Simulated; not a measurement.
# Single-point calculation of YSb

System: YSb (slab, 8 atoms in the cell).
Method: DFT PBE, scalar-relativistic, plane waves, PAW, no spin polarisation.

The structure derives from an entry of the Crystallography Open Database. It belongs to a series of runs on one base structure; here: clean surface. Figures and captions count atoms from 1; the log counts them from 0 in places.

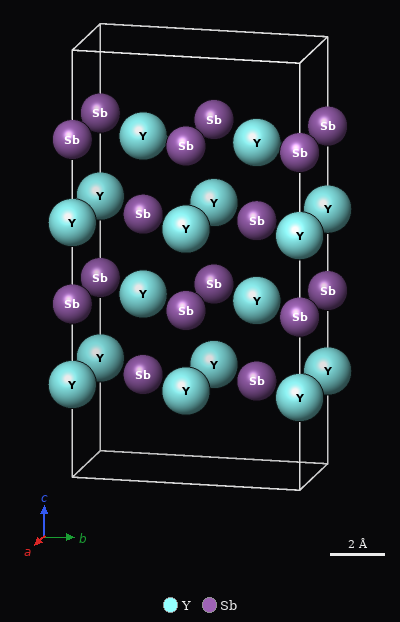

Fig. 1: The input geometry (spheres-only view of the 1 × 2 repeat of the cell, with the vacuum cut short, seen slightly off an axis).

Input file
```yaml
crystal:
  lattice:
    - [4.37699098, 0.0, 0.0]
    - [0.0, 4.37699098, 0.0]
    - [0.0, 0.0, 26.2849998251]
  atoms:
    - { symbol: "Y", position: [0.0, 0.0, 0.3233783548] }
    - { symbol: Sb, position: [0.5, 0.5, 0.3233783548] }
    - { symbol: "Y", position: [0.5, 0.5, 0.4411261217] }
    - { symbol: Sb, position: [0.0, 0.0, 0.4411261217] }
    - { symbol: "Y", position: [0.0, 0.0, 0.5602377706] }
    - { symbol: Sb, position: [0.5, 0.5, 0.5579565129] }
    - { symbol: "Y", position: [0.5, 0.5, 0.6722853898] }
    - { symbol: Sb, position: [0.0, 0.0, 0.6817731164] }
basis:
  ecutwfc: 420.0
  fft_grid_basis: typed
kpoints:
  mp_grid: { grid: [14, 14, 1] }
hamiltonian:
  xc: pbe
  pseudopotentials: { kind: paw }
scf:
  occupations: { method: gaussian, width: 0.05 }
output:
  forces: true
  eigenvalues: true
  band_densities:
    - { e_range: [-2.0, -1.0] }
    - { e_range: [-1.0, -0.5] }
    - { e_range: [-0.5, -0.25] }
    - { e_range: [-0.25, 0.0] }
    - { e_range: [0.0, 0.25] }
    - { e_range: [0.25, 0.5] }
    - { e_range: [0.5, 1.0] }
    - { e_range: [1.0, 1.5] }
  band_residual_tolerance: 1.0e-05
  write_potential: true
  elf: true
  write_density: true
  volumetric_format: npy
efield:
  axis: 3
  dipole_correction: true
  ramp_width: 0.04
checkpoint:
  read: start.run
  write: ck
  compress: false
  write_wavefunctions: false
  write_every: 100000
```

Run as:
```bash
dft run input.yaml --threads 1 --pin off --max-ram 2211MiB --backend cpu --events-out ev --progress --plain --runs-dir out
```

What the program printed
```
Engine: dft, aarch64-unknown-linux-gnu
Pseudopotentials: kind: paw
Pseudopotential: Y, paw, valence charge 11, recommended cutoff 420 eV (normal), Y.paw
Pseudopotential: Sb, paw, valence charge 15, recommended cutoff 420 eV (normal), Sb.paw
Functional definition: PBE
  parameter kappa = 0.804
  parameter beta = 0.06672455060314922
  exchange = pbe_x(kappa = kappa, mu = beta*pi^2/3)
  correlation = pbe_c(beta = beta)
Crystal: 8 atoms, lattice volume = 503.569 Å³
Basis set: ecut = 420 eV, 9943 PW (Γ), exchange–correlation on 60×60×360 points (8 copies of the dense FFT grid, shifted against one another)
Bands: 63, of which v1, the nominal top of the filled ones, is band 52 counted from 1 (51 counted from 0)
Symmetry: 8 space group operations
Space group: P4mm (ITA 99), of the structure as read, at distance tolerance 8.0e-5 Å
k-points: 36 of 196
Non-local potential: Y, projectors of the file, l = 0: 3, l = 1: 2, l = 2: 2, l = 3: 1
Non-local potential: Sb, projectors of the file, l = 0: 2, l = 1: 2, l = 2: 2, l = 3: 2
PAW form: soft (Blöchl's): semilocal exchange-correlation on the pseudo side does not see the compensation charge
PAW one-centre angular grid: Y, 590 points (default); XC on 64 Gauss nodes
PAW one-centre angular grid: Sb, 590 points (default); XC on 64 Gauss nodes
Initial density: read from a saved state, or passed on in memory by an earlier SCF of this step, an earlier step, the calling program or the single point that the run made first
Initial wavefunctions: pseudopotential atomic-orbital guess
Functional: x = pbe(κ = 0.804, μ = 0.2195149727645171), c = pbe(β = 0.06672455060314922)
iter 1 solved again at ethr=5.80e-6 eV; its pass at ethr=3.10e-3 eV (dr2=6.03e-3 eV) is discarded
SCF iter   1: F=—  HF=-41340.732625 eV  |F-HF|=—  |Δ(HF+E_count)|=         —  Δρ=2.52e-4  dr2=4.16e-3  ethr=5.80e-6  p=-0.041 e·Å  D=-1.47e-2 V/Å  ΔV_dip=0.39 eV  dr2_dipole=7.45e-4  V_vac-E_F(+/−)=4.01/3.62 eV  ⟨swp⟩=3.2  Hψ=13858  notcnv=0
efield: sawtooth ramp at fractional position 0.9800 (handed on by an earlier solve), width 0.0400; the density the first Hamiltonian is built on has a dipole p = -0.041 e·Å; the dipole correction subtracts the counter field D = -1.47e-2 V/Å, which shifts the + side's vacuum level by +0.39 eV against the − side's; the planar-averaged density in the ramp window peaks in size at 1.3e-7 e/Å³
preconditioner: auto → LDOS  [metal: Δε(μ)=0.041 eV  Ē_g=5.657 eV  σ=0.050 eV  W_gap=0.41  n_scr=88 (ndim 8)  ℏωp=9.4 eV  f_vac=0.488  D(μ)=1.42/eV (n_scr^D=4)  β→1.0]
SCF iter   2: F=—  HF=-41340.732424 eV  |F-HF|=—  |Δ(HF+E_count)|=   2.01e-4  Δρ=1.94e-4  dr2=2.51e-3  ethr=4.00e-6  p=-0.045 e·Å  D=-1.61e-2 V/Å  ΔV_dip=0.42 eV  dr2_dipole=2.30e-4  V_vac-E_F(+/−)=4.05/3.63 eV  ⟨swp⟩=2.1  Hψ=2743  notcnv=0
SCF iter   3: F=—  HF=-41340.732158 eV  |F-HF|=—  |Δ(HF+E_count)|=   2.67e-4  Δρ=5.64e-5  dr2=1.69e-4  ethr=2.42e-6  p=-0.042 e·Å  D=-1.52e-2 V/Å  ΔV_dip=0.40 eV  dr2_dipole=1.02e-5  V_vac-E_F(+/−)=4.01/3.61 eV  ⟨swp⟩=2.0  Hψ=2669  notcnv=0
SCF iter   4: F=—  HF=-41340.732141 eV  |F-HF|=—  |Δ(HF+E_count)|=   1.62e-5  Δρ=1.62e-5  dr2=2.68e-6  ethr=1.62e-7  p=-0.043 e·Å  D=-1.54e-2 V/Å  ΔV_dip=0.41 eV  dr2_dipole=2.14e-7  V_vac-E_F(+/−)=4.02/3.62 eV  ⟨swp⟩=2.0  Hψ=2738  notcnv=0
SCF iter   5: F=—  HF=-41340.732005 eV  |F-HF|=—  |Δ(HF+E_count)|=   1.36e-4  Δρ=5.78e-6  dr2=1.93e-7  ethr=2.58e-9  p=-0.043 e·Å  D=-1.54e-2 V/Å  ΔV_dip=0.41 eV  dr2_dipole=3.63e-11  V_vac-E_F(+/−)=4.02/3.62 eV  ⟨swp⟩=2.0  Hψ=3993  notcnv=0
SCF iter   6: F=-41340.732005 eV  HF=-41340.732005 eV  |F-HF|=4.73e-10  |Δ(HF+E_count)|=   5.35e-8  Δρ=1.67e-6  dr2=2.09e-8  ethr=9.62e-11  p=-0.043 e·Å  D=-1.54e-2 V/Å  ΔV_dip=0.41 eV  dr2_dipole=3.37e-9  V_vac-E_F(+/−)=4.02/3.62 eV  ⟨swp⟩=24.9  Hψ=19744  notcnv=0
SCF 1 converged in 6 iterations: F = -41340.732005 eV  dr2 = 2.09e-8
  greatest PAW one-centre occupation: 0.995 electrons in one spin orbital (limit 2), on the Sb atom at site 5 (counted from 0), in its partial waves of l = 2
```

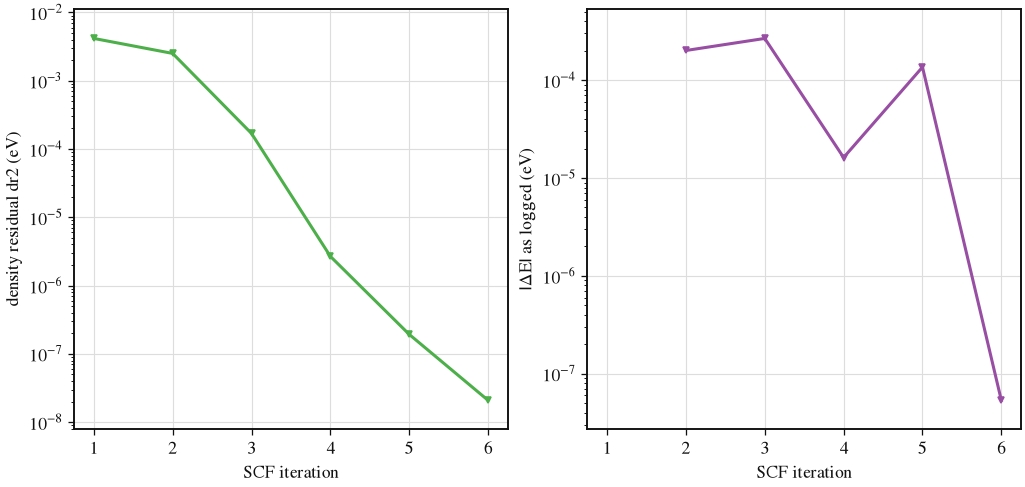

Fig. 2: Convergence of the self-consistent field: density residual dr2 and size of the energy change against the SCF iteration. The residual falls at every step.

```
NSCF: frozen V_eff on 6 k-points
efield: sawtooth ramp at fractional position 0.9800 (kept from the solve that this one continues, or follows in the run), width 0.0400; the density the first Hamiltonian is built on has a dipole p = -0.043 e·Å; the dipole correction subtracts the counter field D = -1.54e-2 V/Å, which shifts the + side's vacuum level by +0.41 eV against the − side's; the planar-averaged density in the ramp window peaks in size at 1.3e-7 e/Å³
WARN: The output density's exchange-correlation potential varies sharply where the density is thin. Do not read a vacuum level from v_tot or v_xc, or from such a field of the output density. On a cell that repeats whose density bears no net charge and no dipole along the vacuum's axis use v_es (v_loc + v_h of the components); under efield.dipole_correction with no amplitude use v_es + v_field, which holds any external_charges[].barrier, or the levels of the report's work_function block, which leave it out; under a non-zero efield.amplitude the vacuum is tilted and has no level; on a cell that repeats and bears such a dipole with no correction it is tilted too, and efield.dipole_correction with no amplitude gives each side of its ramp a level where efield: is served; in a cell that repeats whose density bears a net charge (total_charge, or a fill off its count) it is curved and has none; of a slab under crystal.periodic whose density bears no net charge use v_es, which has a level on each side, short of where the two are joined; of another it falls or rises all the way out and has none; of a slab beside external_charges read slab_vacuum_level instead, which it has where they leave it neutral. The grid or the basis barely resolves most such structure, and the values can differ between equally converged runs; as a rule a tighter scf.convergence.dr2_threshold does not remove it. Where the density itself ripples (under the LDA too) a higher basis.ecutwfc lessens it. The files hold the spikes' plane waves up to the density's cutoff. Files: v_tot_of_output_density and the like, and their columns of v_z.tsv (output.write_potential); v_xc_of_output_density and the like, and their columns of v_comp_z.tsv (output.write_potential_components). Measured: with its Gaussian average of σ = 0.25 Å subtracted twice, the exchange-correlation potential is over 0.1 eV at 4 of the grid points where the equally averaged density (valence and model cores) is under 1e-3 e/Å³, and 0.116 eV at the most among them, at an averaged density of 6.2e-9 e/Å³. The input density's (outcome.potential() and, of a run that writes arrays, v_tot and v_xc) is over 0.1 eV, so measured, at 2 points of its own thin density, 0.112 eV at the most. See output.write_potential in the manual, Limitations
SCF converged after 6 iterations
Free energy (F): -41340.732005 eV
Harris-Foulkes:  -41340.732005 eV  (|F-HF|=4.73e-10)
Internal energy: -41340.730102 eV  (E = F + TS)
E sigma→0 (E₀):  -41340.731054 eV
Entropy (-TS):   -0.001904 eV (-0.238 meV/atom)
Fermi energy:    2.764579 eV
Dipole field:    D = -0.015377 V/Å  (p = -0.042792 e·Å, saw-weighted, corrected)
Work function:   Φ+ = 4.0212 eV   Φ− = 3.6171 eV
Levels:          The Fermi level and band energies are counted from a zero that moves with the ramp; work functions are not
--- Per-component energies (eV) ---
  E_band       = -1842.955580
  E_kinetic    = 2048.644749
  E_local      = -73871.238975  (includes V_loc(G=0)·N_el)
  E_nonlocal   = 1651.713139
  E_hartree    = 35857.072117
  E_xc         = -1248.332469
  E_vxc        = -1183.280018  (∫ρ·V_xc dr)
  E_paw        = -29609.323164  (= ΣΔE_a)
  E_vpaw       = -2202.952158  (= ΣTr[D̂ρ^β])
  E_aug_tail   = 0.000006  (compensation charges beyond the density's cutoff)
  E_efield     = 0.000329  (sawtooth field / dipole correction)
  E_vefield    = 0.013113  (∫n·V_field dr)
  E_ewald      = 23830.734167
  E_smearing   = -0.001904  (= −TS)
  E_closure    = -0.000000  (closes the sum)
  Σ components = -41340.732005   (vs F -41340.732005, Δ=0.00e0)
--- Forces (eV/Å), atoms counted from 1 ---
  atom   1  Y      0.00000000     0.00000000     0.62996432
  atom   2  Sb     0.00000000     0.00000000    -0.58048267
  atom   3  Y     -0.00000000     0.00000000    -0.00754010
  atom   4  Sb     0.00000000     0.00000000    -0.05023551
  atom   5  Y     -0.00000000     0.00000000     0.00986028
  atom   6  Sb    -0.00000000     0.00000000    -0.00028326
  atom   7  Y      0.00000000     0.00000000     0.00907480
  atom   8  Sb     0.00000000     0.00000000    -0.01037675
  max |Σ_I F_I| component: 1.89e-5 eV/Å
--- Band table (eV; the first three rows and the last of 36) ---
  k-point 0: bands = ["-40.5272", "-40.3407", "-40.2424", "-40.1565", "-25.3107", "-25.3065", "-25.2760", "-25.2699", "-25.2699", "-25.2653", "-25.2639", "-25.2335", "-25.2299", "-25.2299", "-25.1222", "-25.1171", "-25.0955", "-25.0955", "-25.0855", "-25.0066", "-24.9981", "-24.9827", "-24.9827", "-24.9677", "-20.6189", "-20.4362", "-20.4294", "-20.4294", "-20.2540", "-20.2540", "-20.2227", "-20.2227", "-20.2200", "-20.1513", "-20.1405", "-20.1405", "-6.9587", "-6.4881", "-6.0596", "-5.9437", "-0.1689", "0.3525", "1.1519", "1.9938", "1.9938", "2.0742", "2.2923", "2.2923", "2.3793", "2.7064", "2.7472", "2.7472", "3.1437", "3.1437", "3.2105", "3.6345", "4.1657", "4.1789", "4.1789", "4.4316", "4.5994", "4.9072", "5.1221"]
  k-point 1: bands = ["-40.5271", "-40.3406", "-40.2423", "-40.1564", "-25.3108", "-25.3069", "-25.2759", "-25.2699", "-25.2699", "-25.2654", "-25.2643", "-25.2333", "-25.2299", "-25.2299", "-25.1223", "-25.1175", "-25.0955", "-25.0955", "-25.0853", "-25.0067", "-24.9985", "-24.9828", "-24.9827", "-24.9675", "-20.6187", "-20.4361", "-20.4317", "-20.4282", "-20.2571", "-20.2527", "-20.2254", "-20.2216", "-20.2189", "-20.1509", "-20.1423", "-20.1393", "-6.9240", "-6.4561", "-6.0316", "-5.9201", "-0.1682", "0.3253", "1.1115", "1.6097", "1.9120", "1.9145", "2.0267", "2.1875", "2.3847", "2.6068", "2.6919", "2.7668", "2.9114", "3.0579", "3.4745", "3.8530", "4.1268", "4.1476", "4.1920", "4.5924", "4.8170", "5.0223", "5.0458"]
  k-point 2: bands = ["-40.5269", "-40.3403", "-40.2421", "-40.1561", "-25.3111", "-25.3081", "-25.2755", "-25.2701", "-25.2700", "-25.2657", "-25.2653", "-25.2329", "-25.2301", "-25.2298", "-25.1227", "-25.1187", "-25.0957", "-25.0955", "-25.0849", "-25.0070", "-24.9996", "-24.9829", "-24.9827", "-24.9671", "-20.6181", "-20.4382", "-20.4359", "-20.4248", "-20.2648", "-20.2490", "-20.2328", "-20.2187", "-20.2168", "-20.1507", "-20.1468", "-20.1360", "-6.8224", "-6.3632", "-5.9517", "-5.8529", "-0.1807", "0.2051", "0.9245", "1.0955", "1.5339", "1.6311", "1.7104", "1.9376", "2.0409", "2.1242", "2.2910", "2.4857", "3.1825", "3.4521", "3.8287", "4.0426", "4.1325", "4.1717", "4.2626", "4.7290", "4.9668", "5.1539", "5.4719"]
  k-point 35: bands = ["-40.5244", "-40.3378", "-40.2395", "-40.1535", "-25.3094", "-25.3054", "-25.2708", "-25.2708", "-25.2695", "-25.2640", "-25.2628", "-25.2307", "-25.2307", "-25.2270", "-25.1209", "-25.1160", "-25.0964", "-25.0964", "-25.0790", "-25.0051", "-24.9974", "-24.9836", "-24.9836", "-24.9612", "-20.6112", "-20.4683", "-20.4683", "-20.4267", "-20.2964", "-20.2964", "-20.2597", "-20.2597", "-20.2087", "-20.1798", "-20.1798", "-20.1503", "-5.9592", "-5.8727", "-5.6037", "-5.4464", "-0.0724", "-0.0724", "0.3490", "0.3490", "0.8737", "0.8806", "0.8806", "0.9665", "1.4975", "1.4975", "2.0749", "2.1915", "2.7274", "2.7274", "3.9497", "3.9497", "5.1467", "5.2849", "5.3248", "5.3248", "5.3679", "5.4061", "5.4878"]
--- Band densities, each state counted as filled ---
  window                                       electrons  max residual (eV)  cut levels
  e_range: [-2, -1]                            11.663265             3.2e-9           0
  e_range: [-1, -0.5]                           2.336735             3.3e-9           0
  e_range: [-0.5, -0.25]                        0.397959             3.4e-9           0
  e_range: [-0.25, 0]                           0.173469             3.2e-9           0
  e_range: [0, 0.25]                            0.326531             3.1e-6           0
  e_range: [0.25, 0.5]                          0.479592             3.4e-6           0
  e_range: [0.5, 1]                             1.112245             3.2e-6           0
  e_range: [1, 1.5]                             3.357143             3.4e-6           0
```

File band_densities.tsv
```
# window	n_electrons	max_residual_ev	n_cut_levels
# fermi_ev = 2.764579
# range_zeros_ev = 2.764579
# range_zeros_ev: from where a range's energies are measured, in spin up and in spin down where the run solves two channels
e_range_-2_-1	11.663265	3.210e-9	0
e_range_-1_-0.5	2.336735	3.281e-9	0
e_range_-0.5_-0.25	0.397959	3.361e-9	0
e_range_-0.25_0	0.173469	3.198e-9	0
e_range_0_0.25	0.326531	3.128e-6	0
e_range_0.25_0.5	0.479592	3.449e-6	0
e_range_0.5_1	1.112245	3.169e-6	0
e_range_1_1.5	3.357143	3.359e-6	0
```

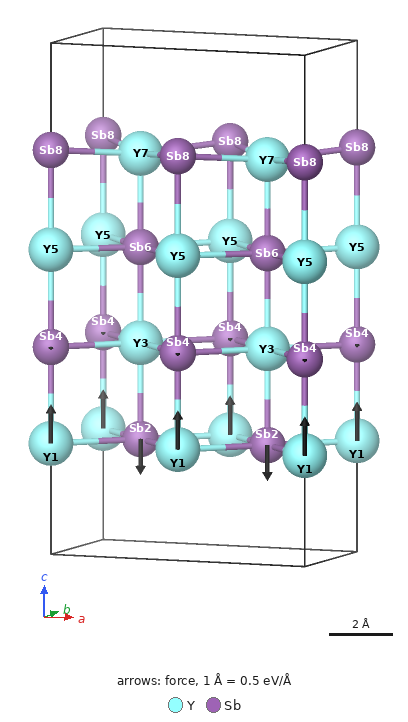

Fig. 3: Forces on the atoms as black arrows (ball-and-stick view of the 2 × 1 repeat of the cell, with the vacuum cut short, seen slightly off an axis; atoms are numbered from 1 in the order of the input); the smallest are left out. The largest act on Y1 (0.63 eV/Å); Sb2 (0.58 eV/Å). The geometry is not a stationary point of this energy.

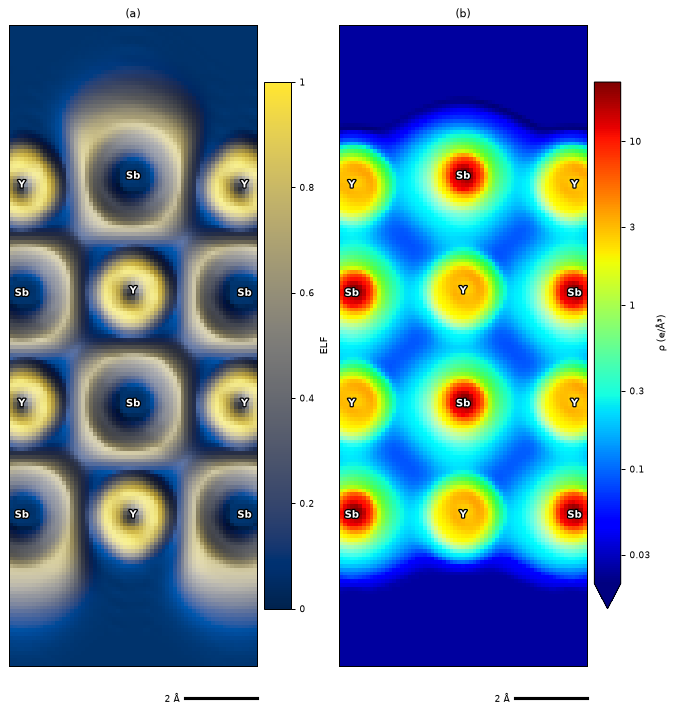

Fig. 4: (a) ELF; (b) valence pseudo-density on the (11̄0) plane of the calculation cell, a cut from vacuum to vacuum. The section cuts through Y and Sb sites. Y–Sb (3.01 Å): ρ is about 0.26 e/Å³ halfway; the ELF is about 0.50 at the midpoint; no shared electron pair. Y–Sb (3.07 Å): the density is about 0.22 e/Å³ at the midpoint; the ELF is about 0.45 at the midpoint (no localised pair between them). Y–Sb (3.13 Å): the density is about 0.2 e/Å³ at the midpoint; the ELF peaks at about 0.65 in the valence shell of Sb, 1.4 Å from its nucleus, and drops to about 0.15 between the two atoms (no shared electron pair). Y–Sb (3.19 Å): ρ is about 0.19 e/Å³ halfway; the ELF peaks at about 0.65 in the valence shell of Sb, 1.4 Å from its nucleus, and drops to about 0.20 between the two atoms (no shared electron pair). The density dies away to nearly zero in the vacuum. The strong features right at Y lie inside the PAW spheres (semicore, d or f shells) and say nothing about bonding. In a PAW calculation such maps are meaningful between the atoms, not at the nuclei.

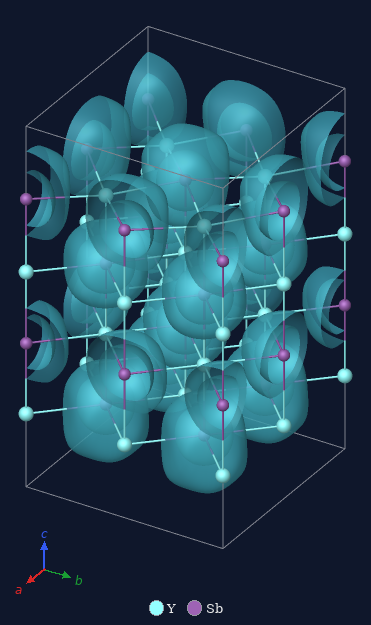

Fig. 5: Isosurface of the ELF at 0.5 (cyan), seen at an oblique angle. Core shells and regions of very low density are left out. Sticks mark near contacts. Counts are for one cell; the picture repeats the cell along the surface.  Values along the shortest contacts: Y–Sb (3.01 Å): the ELF is about 0.50 at the midpoint; no shared electron pair. Y–Sb (3.07 Å): the ELF is about 0.45 at the midpoint; no shared electron pair.

Key numbers

| quantity | value |
| --- | --- |
| outcome | converged |
| electrons treated | 104 |
| free energy | −41340.7320 eV |
| work function, top face | 4.02 eV |
| work function, bottom face | 3.62 eV |
| Fermi energy | 2.765 eV |
| gap on the k-point mesh | none (metallic) |
| work function (upper face) | 4.02 eV |
| largest force (length of the vector) | 0.630 eV/Å |
| hardware | 1 thread of Arm Neoverse N1, 98 GiB of memory available, shared host |
| wall time | 5.5 min |
| peak memory | 1 GiB |

Warnings of the run: the exchange-correlation potential is rough where the density is thin.
